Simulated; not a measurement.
# ZrSi2: the spin part of the Knight shift

Wanted: spin susceptibility and spin part of the Knight shift of ZrSi2, from the response to a Zeeman field.

Calculated with an electronic-structure code; DFT, PBE, plane-wave PAW, default files (PAW set soft_2), collinear spin, scalar-relativistic.

**1. The structure**

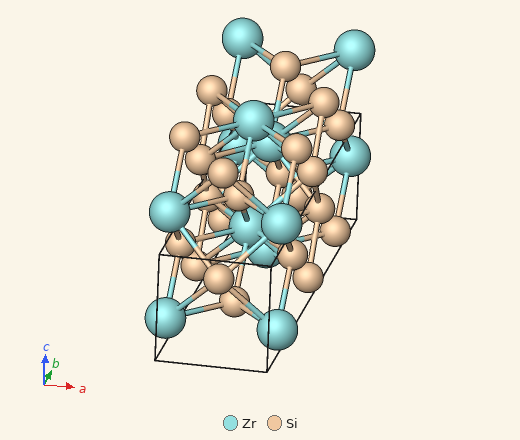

Start, viewed slightly off an axis; zirconium light teal, silicon light orange. 1×1×2 cells are drawn. This picture shows the conventional cell, with its axes. Some periodic images of atoms are drawn too.

The cell is an entry of the Crystallography Open Database; it need not be the form that is stable at ambient conditions.

**2. Applying a field to the spins**

A field acting on the spins alone polarises the electrons at the Fermi level, and through exchange the cores. The spin density that this leaves at a nucleus gives the contact field (2μ₀/3) μB ρ_s, and its ratio to B is the isotropic contact shift K; the spin-dipolar anisotropy is not included. The field, 400 T, is far above laboratory fields so that the moment stands clear of numerical noise; it splits the spins by 46 meV, against a smearing of 50 meV. The net moment comes from states near the Fermi level, so the mesh must be dense.

File input.yaml:

```yaml
crystal:
  lattice:
    - [1.853, -7.3675, 0.0]
    - [1.853, 7.3675, 0.0]
    - [0.0, 0.0, 3.672]
  atoms:
    - { symbol: Zr, position: [0.1054, 0.8946, 0.25] }
    - { symbol: Zr, position: [0.8946, 0.1054, 0.75] }
    - { symbol: Si, position: [0.7504, 0.2496, 0.25] }
    - { symbol: Si, position: [0.2496, 0.7504, 0.75] }
    - { symbol: Si, position: [0.4478, 0.5522, 0.25] }
    - { symbol: Si, position: [0.5522, 0.4478, 0.75] }
kpoints:
  mp_grid: { grid: [10, 10, 10] }
scf:
  lower_state_search: "off"
  occupations: { method: fermi_dirac, width: 0.05 }
  convergence: { dr2_threshold: 1.0e-10 }
hamiltonian:
  xc: pbe
output:
  efg: { contact_densities: true, quadrupole_moments_barn: { Zr: -0.176 } }
  forces: false
  dos: { de: 0.02 }
  write_density: true
  write_potential: true
  elf: true
  volumetric_format: npy
magnetization:
  spin_polarized: true
  magnetic_field: 400
```

Started as:

```sh
> dft run input.yaml --threads 4 --pin off --max-ram 8192MiB --backend cpu --events-out ev --progress --plain --runs-dir out
```

Numbers of over 12 decimals in the logs are rounded to 6 here.

The log of the run:

```text
[a pick of lines, long numbers rounded; other set-up, energy and force rows are left out]
Functional definition: PBE
Basis set: ecut = 420 eV, 1963 PW (Γ), FFT grids on a1+a2, a2, a3
Symmetry: 8 space group operations
k-points: 186 of 1000
SCF iter   1: F=—  HF=-10915.418149 eV  |F-HF|=—  |Δ(HF+E_count)|=         —  Δρ=1.58e-2 (↑1.58e-2 ↓1.57e-2)  dr2=2.83e0  dr2_m=2.66e-5  M=0.027 μB ∫|m|=0.027 μB  β_m=1.00  ethr=3.10e-3  ⟨swp⟩=6.4  Hψ=52589  notcnv=0  defer=26
preconditioner: auto → Kerker (q_TF=auto, 2.341 Å⁻¹)  [metal: Δε(μ)=0.014 eV  Ē_g=6.944 eV  σ=0.050 eV  W_gap=0.07  n_scr=18 (ndim 8)  ℏωp=18.2 eV  f_vac=0.000  D(μ)=1.17/eV (n_scr^D=2)]
SCF iter   2: F=—  HF=-10915.194638 eV  |F-HF|=—  |Δ(HF+E_count)|=   2.24e-1  Δρ=1.20e-2 (↑1.20e-2 ↓1.19e-2)  dr2=1.59e0  dr2_m=1.50e-6  M=0.032 μB ∫|m|=0.032 μB  β_m=1.00  ethr=3.10e-3  ⟨swp⟩=1.0  Hψ=13392  notcnv=0  defer=48
SCF iter   3: F=—  HF=-10912.034538 eV  |F-HF|=—  |Δ(HF+E_count)|=    3.16e0  Δρ=1.93e-2 (↑1.88e-2 ↓1.93e-2)  dr2=1.17e-1  dr2_m=3.24e-1  M=3.322 μB ∫|m|=3.322 μB  ethr=3.10e-3  ⟨swp⟩=2.4  Hψ=15853  notcnv=0  defer=56
SCF iter   4: F=—  HF=-10914.542193 eV  |F-HF|=—  |Δ(HF+E_count)|=         —  Δρ=1.72e-2 (↑1.72e-2 ↓1.63e-2)  dr2=5.28e-2  dr2_m=2.50e-1  M=0.399 μB ∫|m|=0.429 μB  β_m=0.30  ethr=2.93e-4  ⟨swp⟩=3.3  Hψ=22191  notcnv=0  defer=559
SCF iter   5: F=—  HF=-10914.703873 eV  |F-HF|=—  |Δ(HF+E_count)|=   1.62e-1  Δρ=1.26e-2 (↑1.26e-2 ↓1.21e-2)  dr2=2.81e-2  dr2_m=1.36e-1  M=0.294 μB ∫|m|=0.325 μB  β_m=0.30  ethr=1.32e-4  ⟨swp⟩=1.5  Hψ=10949  notcnv=0  defer=559
SCF iter   6: F=—  HF=-10914.790093 eV  |F-HF|=—  |Δ(HF+E_count)|=   8.62e-2  Δρ=9.08e-3 (↑8.85e-3 ↓9.08e-3)  dr2=7.47e-3  dr2_m=7.32e-2  M=0.220 μB ∫|m|=0.251 μB  β_m=0.30  ethr=7.04e-5  ⟨swp⟩=2.6  Hψ=17464  notcnv=0  defer=559
SCF iter   7: F=—  HF=-10914.840458 eV  |F-HF|=—  |Δ(HF+E_count)|=   5.04e-2  Δρ=6.63e-3 (↑6.49e-3 ↓6.63e-3)  dr2=8.87e-4  dr2_m=3.95e-2  M=0.170 μB ∫|m|=0.198 μB  β_m=0.30  ethr=1.87e-5  ⟨swp⟩=2.4  Hψ=13892  notcnv=0  defer=559
SCF iter   8: F=—  HF=-10914.868074 eV  |F-HF|=—  |Δ(HF+E_count)|=   2.76e-2  Δρ=4.83e-3 (↑4.81e-3 ↓4.83e-3)  dr2=5.56e-5  dr2_m=2.13e-2  M=0.135 μB ∫|m|=0.159 μB  β_m=0.30  ethr=2.22e-6  ⟨swp⟩=2.0  Hψ=15465  notcnv=0  defer=559
SCF iter   9: F=—  HF=-10914.883159 eV  |F-HF|=—  |Δ(HF+E_count)|=   1.51e-2  Δρ=3.56e-3 (↑3.53e-3 ↓3.56e-3)  dr2=3.53e-5  dr2_m=1.15e-2  M=0.110 μB ∫|m|=0.130 μB  β_m=0.65  ethr=1.39e-7  ⟨swp⟩=2.0  Hψ=17509  notcnv=0  defer=559
SCF iter  10: F=—  HF=-10914.901712 eV  |F-HF|=—  |Δ(HF+E_count)|=         —  Δρ=1.84e-4 (↑1.84e-4 ↓1.81e-4)  dr2=2.71e-6  dr2_m=3.02e-5  M=0.030 μB ∫|m|=0.030 μB  β_m=0.65  ethr=8.83e-8  ⟨swp⟩=7.7  Hψ=45179  notcnv=0  defer=112
SCF iter  11: F=—  HF=-10914.901748 eV  |F-HF|=—  |Δ(HF+E_count)|=   3.59e-5  Δρ=8.34e-5 (↑8.34e-5 ↓8.01e-5)  dr2=8.51e-7  dr2_m=6.01e-6  M=0.032 μB ∫|m|=0.032 μB  β_m=0.82  ethr=6.78e-9  ⟨swp⟩=2.0  Hψ=20244  notcnv=0  defer=114
SCF iter  12: F=—  HF=-10914.901758 eV  |F-HF|=—  |Δ(HF+E_count)|=   1.04e-5  Δρ=8.00e-6 (↑8.00e-6 ↓7.45e-6)  dr2=6.65e-8  dr2_m=4.73e-8  M=0.034 μB ∫|m|=0.034 μB  β_m=0.91  ethr=2.13e-9  ⟨swp⟩=2.0  Hψ=17463  notcnv=0  defer=114
SCF iter  13: F=—  HF=-10914.901759 eV  |F-HF|=—  |Δ(HF+E_count)|=   1.58e-7  Δρ=8.92e-7 (↑8.92e-7 ↓7.21e-7)  dr2=3.75e-9  dr2_m=3.16e-10  M=0.034 μB ∫|m|=0.034 μB  β_m=0.96  ethr=1.66e-10  ⟨swp⟩=2.2  Hψ=16902  notcnv=0  defer=114
SCF iter  14: F=—  HF=-10914.901759 eV  |F-HF|=—  |Δ(HF+E_count)|=  6.62e-10  Δρ=2.63e-7 (↑2.63e-7 ↓2.55e-7)  dr2=2.33e-10  dr2_m=3.70e-11  M=0.034 μB ∫|m|=0.034 μB  β_m=0.98  ethr=9.39e-12  ⟨swp⟩=2.1  Hψ=13971  notcnv=0  defer=114
SCF iter  15: F=-10914.901759 eV  HF=-10914.901759 eV  |F-HF|=1.82e-12  |Δ(HF+E_count)|=  1.00e-10  Δρ=7.35e-8 (↑4.42e-8 ↓7.35e-8)  dr2=1.45e-11  dr2_m=2.36e-12  M=0.034 μB ∫|m|=0.034 μB  β_m=0.99  ethr=1.00e-12  ⟨swp⟩=6.1  Hψ=30229  notcnv=0
SCF iter  16: F=-10914.901759 eV  HF=-10914.901759 eV  |F-HF|=1.82e-12  |Δ(HF+E_count)|=  3.64e-12  Δρ=1.55e-8 (↑1.55e-8 ↓1.13e-8)  dr2=2.33e-13  dr2_m=1.34e-13  M=0.034 μB ∫|m|=0.034 μB  β_m=0.99  ethr=1.00e-12  ⟨swp⟩=1.0  Hψ=21729  notcnv=0
SCF iter  17: F=-10914.901759 eV  HF=-10914.901759 eV  |F-HF|=3.64e-12  |Δ(HF+E_count)|=  5.46e-12  Δρ=2.23e-9 (↑2.03e-9 ↓2.23e-9)  dr2=8.25e-15  dr2_m=2.83e-15  M=0.034 μB ∫|m|=0.034 μB  ethr=1.00e-12  ⟨swp⟩=1.0  Hψ=21721  notcnv=0
SCF converged after 17 iterations
Magnetization: 0.0343 μB (20.0171 up, 19.9829 down)
Absolute magnetization: 0.0343 μB (∫|ρ↑−ρ↓|, with the PAW one-centre terms)
Per-site moments (μB) at R_I (Å): [(0.00621245, 1.123562), (0.00621245, 1.123562), (0.00263108, 1.076036), (0.00263108, 1.076036), (0.0011238, 0.988053), (0.0011238, 0.988053)]
Free energy (F): -10914.901759 eV
Fermi energy:    12.680007 eV
--- PAW observables at the nuclei: V_zz in 10²¹ V/m², potentials from the cell's mean, atoms counted from 1 ---
  atom   1  Zr V_zz =    +1.279912   η = 0.5140   by run symmetry: allowed   C_q = -5.4469 MHz
            electrostatic potential = -5926.899688 V   contact ρ = 490510.750092 e/Å³   contact ρ_s (e/Å³): all electrons -0.006175, valence +0.000282
  atom   2  Zr V_zz =    +1.279912   η = 0.5140   by run symmetry: allowed   C_q = -5.4469 MHz
            electrostatic potential = -5926.899688 V   contact ρ = 490510.750092 e/Å³   contact ρ_s (e/Å³): all electrons -0.006175, valence +0.000282
  atom   3  Si V_zz =    -4.312005   η = 0.0808   by run symmetry: allowed
            electrostatic potential = -1364.662484 V   contact ρ = 12812.081448 e/Å³   contact ρ_s (e/Å³): all electrons +0.026327, valence +0.026309
  atom   4  Si V_zz =    -4.312005   η = 0.0808   by run symmetry: allowed
            electrostatic potential = -1364.662484 V   contact ρ = 12812.081448 e/Å³   contact ρ_s (e/Å³): all electrons +0.026327, valence +0.026309
  atom   5  Si V_zz =    +3.542980   η = 0.4908   by run symmetry: allowed
            electrostatic potential = -1365.020927 V   contact ρ = 12812.130253 e/Å³   contact ρ_s (e/Å³): all electrons -0.000071, valence +0.000086
  atom   6  Si V_zz =    +3.542980   η = 0.4908   by run symmetry: allowed
            electrostatic potential = -1365.020927 V   contact ρ = 12812.130253 e/Å³   contact ρ_s (e/Å³): all electrons -0.000071, valence +0.000086
--- Band table (eV; the first three rows and the last of 372) ---
  k-point 0 ↑: bands = ["-36.1153", "-36.1028", "-14.3528", "-14.2108", "-14.1884", "-14.1865", "-14.1569", "-14.1186", "0.4848", "2.1704", "4.8363", "9.0386", "9.5745", "9.7413", "9.8633", "10.1848", "10.2202", "10.2825", "10.3208", "12.5615", "13.7719", "14.0491", "14.0594", "14.2635", "14.7814", "15.0005", "15.2298", "15.6059"]
  k-point 1 ↑: bands = ["-36.1141", "-36.1022", "-14.3477", "-14.2085", "-14.1972", "-14.1872", "-14.1647", "-14.1361", "0.6048", "2.2555", "4.9580", "8.3244", "8.7570", "9.8210", "9.9315", "10.1899", "10.3094", "10.4329", "10.8766", "13.0015", "13.1921", "13.5793", "13.7900", "14.4714", "15.1188", "15.2846", "15.4162", "15.7291"]
  k-point 2 ↑: bands = ["-36.1108", "-36.1007", "-14.3349", "-14.2351", "-14.2024", "-14.1843", "-14.1802", "-14.1756", "0.9592", "2.5101", "5.2770", "7.1180", "7.5456", "9.9469", "10.1125", "10.1917", "10.3506", "10.5972", "11.5884", "12.4283", "12.9168", "13.3418", "13.7834", "14.5011", "15.1982", "15.4875", "15.5044", "16.3311"]
  k-point 185 ↓: bands = ["-36.0487", "-36.0487", "-14.2973", "-14.2973", "-14.1642", "-14.1642", "-14.1308", "-14.1308", "3.5727", "3.5727", "3.8722", "3.8722", "8.9384", "8.9384", "9.7800", "9.7800", "10.4976", "10.4976", "11.7938", "11.7938", "12.7435", "12.7435", "14.9933", "14.9933", "15.6639", "15.6639", "15.9049", "15.9049"]
```

It took 34 s on 4 threads of Arm Neoverse V1, shared host; peak memory 0.98 GiB; 2.2 min of CPU time.

The moment is 0.0343 μB a cell, a spin susceptibility of 7.97 × 10⁻⁶ emu per mole of atoms. With 7.769 T for 1 e/Å³:

```csv
site,nucleus,contact shift (ppm),from valence states,rest (mostly cores)
Zr,91Zr,-120,5.5,-125
Si(1),29Si,511,511,0.3
Si(2),29Si,-1.4,1.7,-3.1
```

The split depends on the files: semicore shells that they treat as valence count in the first part.

**3. Is the response linear?**

The shift is a ratio that holds only while the moment grows in step with the field, so the field is doubled.

Changes to input.yaml since step 2:

```diff
@@ -23,9 +23,4 @@
   forces: false
-  dos: { de: 0.02 }
-  write_density: true
-  write_potential: true
-  elf: true
-  volumetric_format: npy
 magnetization:
   spin_polarized: true
-  magnetic_field: 400
+  magnetic_field: 800
```

The log of the run:

```text
[a pick of lines, long numbers rounded; other set-up, energy and force rows are left out]
[...]
Basis set: ecut = 420 eV, 1963 PW (Γ), FFT grids on a1+a2, a2, a3
[... 1 set-up line as in the run before ...]
k-points: 186 of 1000
[...]
SCF converged after 16 iterations
Magnetization: 0.0676 μB (20.0338 up, 19.9662 down)
Absolute magnetization: 0.0676 μB (∫|ρ↑−ρ↓|, with the PAW one-centre terms)
Per-site moments (μB) at R_I (Å): [(0.012235, 1.123562), (0.012235, 1.123562), (0.00520011, 1.076036), (0.00520011, 1.076036), (0.00222864, 0.988053), (0.00222864, 0.988053)]
Free energy (F): -10914.902940 eV
Fermi energy:    12.677047 eV
[...]
atom   1  Zr V_zz =    +1.280651   η = 0.5153   by run symmetry: allowed   C_q = -5.4500 MHz
[...]
atom   2  Zr V_zz =    +1.280651   η = 0.5153   by run symmetry: allowed   C_q = -5.4500 MHz
[...]
atom   3  Si V_zz =    -4.313950   η = 0.0813   by run symmetry: allowed
[...]
atom   4  Si V_zz =    -4.313950   η = 0.0813   by run symmetry: allowed
[...]
atom   5  Si V_zz =    +3.540615   η = 0.4909   by run symmetry: allowed
[...]
atom   6  Si V_zz =    +3.540615   η = 0.4909   by run symmetry: allowed
[...]
```

Elapsed: 32 s, on 4 threads; peak memory 0.97 GiB.

The moment goes from 0.0343 to 0.0676 μB, a factor of 1.97, and the shift of Zr from -120 to -117 ppm. The response is linear on all sites, to 3 % of the larger of shift and valence part or 3 ppm; the largest move is +2 ppm, on Zr.

**4. How settled the numbers are**

Each row names what differs in the settings from the first run, the PAW files staying the same unless named (PBE, default files (PAW set soft_2), mesh 10×10×10, fermi dirac smearing of 0.05 eV, cutoff 420 eV, 400 T). Shifts in ppm; times on 4 threads of Arm Neoverse V1, shared host.

```csv
run,time,χ_s (10⁻⁶ emu/mol),Zr,Si(1),Si(2)
first run,34 s,7.97,-120,511,-1.4
fermi dirac 0.1 eV,30 s,8.35,-120,628,6.6
"mesh 10×10×9, volume × 1.040",27 s,8.35,-153,694,-26
mesh 12×12×12,46 s,8.75,-142,565,-13
```

**5. Summary of results**

- 91Zr contact shift: -120 ppm
- 29Si contact shift, Si(1): 511 ppm
- 29Si contact shift, Si(2): -1.4 ppm
- spin susceptibility: 7.97 × 10⁻⁶ emu per mole of atoms

What this shows: The spin part of the Knight shift is -120 ppm on Zr, 511 ppm on Si(1) and -1.4 ppm on Si(2) in the first run. For its size, with shifts under 60 ppm counted as 60, Si(2) moves most with the settings. Widening the smearing to 0.1 eV changes the shift of Si(2) by +8 ppm. The finer mesh 12×12×12 changes the shift of Si(2) by -12 ppm; at least one site moves by over 5 %, so the first run is not converged in the mesh. Over the rows of this table on the first cell the shift spans -142 to -120 ppm on Zr, 511 to 628 ppm on Si(1) and -13 to 6.6 ppm on Si(2). On Si(2) the runs differ even in sign. On Zr the cores give a negative part that outweighs the valence part, as is usual where d states carry the induced moment. 1 further run of this session (failed, refused or on trial settings) is not shown. The orbital shift is left out; on d- and f-block metals such as Zr it can be large.

[Logs are printed without paths, hosts, clocks, repeated set-up lines and the standing remarks that a program may print on its own settings, such as how far it seeks lower states.]

[Hosts, paths, dates, database ids (printed as entryN), source tags and the programs' standing remarks are cut or masked in the printed files.]
